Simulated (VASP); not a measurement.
# TiFe: pressure against volume, fitted and tested on a withheld row

System: TiFe, 1 Ti and 1 Fe in the cell, space group Pm-3m. From the study “TiFe: structure and properties in VASP”.

Method: r2SCAN with rVV10, spin-polarised from a ferrimagnetic start; plane waves and PAW (Ti_sv, Fe) (VASP 6.6.1). Settings shared by all rows: PAW datasets (Ti_sv, Fe), PAW release PBE 64, 8×8×8 k-mesh, ENCUT 400 eV, ISMEAR 1, SIGMA 0.2 eV, starting moments -0.35 0.51 μB. Each value belongs to the state of the run that gave it; which state is the ground state of this level was not settled, though the lowest energy at equal settings points to it. The k-sampling is coarse for a metal, so the Fermi level, moments, pressures and the shape of the cell carry errors. Only a few collinear orders were tried, on the cell as listed. No search among competing phases was made, and a listed structure need not be the one stable at ambient conditions. All values are for a static lattice at zero temperature.

Each row is one run; the cell is scaled evenly and the fractional positions agree within 0.0002.

Results; the value marked ? is withheld:

```tsv
volume (Å³/atom)	pressure (GPa)
11.832	14.62
12.084	9.29
12.336	4.47
12.587	?
12.839	-3.94
13.091	-7.55
13.343	-10.79
```

What pressure should the row at volume = 12.587 Å³/atom hold? Fit a suitable law to the other rows.

**Law.** The bulk modulus is B = −dP/d ln V, and it changes with volume, so the pressure is fitted as a parabola in u = ln(V/12.587). In symbols, P = c0 + c1 u + c2 u², with pressure in GPa.

**Fit.** Least squares on 6 rows gives c0 = 0.06291, c1 = -209.942 and c2 = 409.106.

```tsv
volume (Å³/atom)	u	computed	fit	computed − fit
11.832	-0.061857	14.62	14.615	0.005
12.084	-0.040782	9.29	9.305	-0.015
12.336	-0.020143	4.47	4.458	0.012
12.839	0.019823	-3.94	-3.938	-0.002
13.091	0.03926	-7.55	-7.549	-0.001
13.343	0.058327	-10.79	-10.791	0.001
```

At V = 12.587, where u = 0, the slope gives B = −dP/d ln V = 210 GPa. The fit crosses zero pressure at u = 3.0e-4, V = 12.59 Å³/atom.

The printed pressures lie about 0.83 GPa under −dE/dV of the same runs, a sign of an unconverged basis, so the zero of this fit need not be the minimum of the energy.

**Prediction.** At volume = 12.587 Å³/atom, u = 0, so the law predicts 0.063 GPa. The computed value is 0.02 GPa, 0.043 below the prediction. The row lies between fitted rows, so this is an interpolation. The miss is 5.1 times the rms residual of the fit, 0.008.

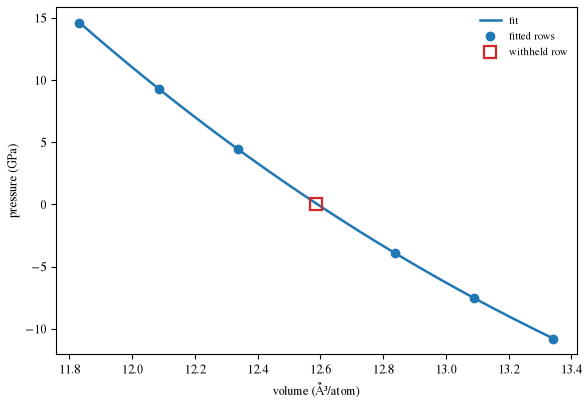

The rows, the fitted law and the withheld row.

Measured cost of this study's runs, whether or not they are used above (VASP, SCF, r2SCAN+rVV10, spin-polarised, TiFe, 2 atoms, k-mesh 8×8×8, cutoff 400 eV): 6 runs, 21 to 24 s each, on 4 MPI ranks of AMD EPYC 9R45 (Zen 5), shared host.

[Lines on the potential files, build, host, timing and source positions are cut from VASP's logs without a mark.]

[Logs are printed without paths, hosts, clocks, repeated set-up lines and the standing remarks that a program may print on its own settings, such as how far it seeks lower states.]

[Hosts, paths, dates, database ids (printed as entryN), source tags and the programs' standing remarks are cut or masked in the printed files.]

[A measured line is paired with the nearest computed mode of its activity, which favours agreement.]

[In band tables of VASP the shares of atoms and orbitals are scaled to a sum of 1 inside the atoms' spheres.]
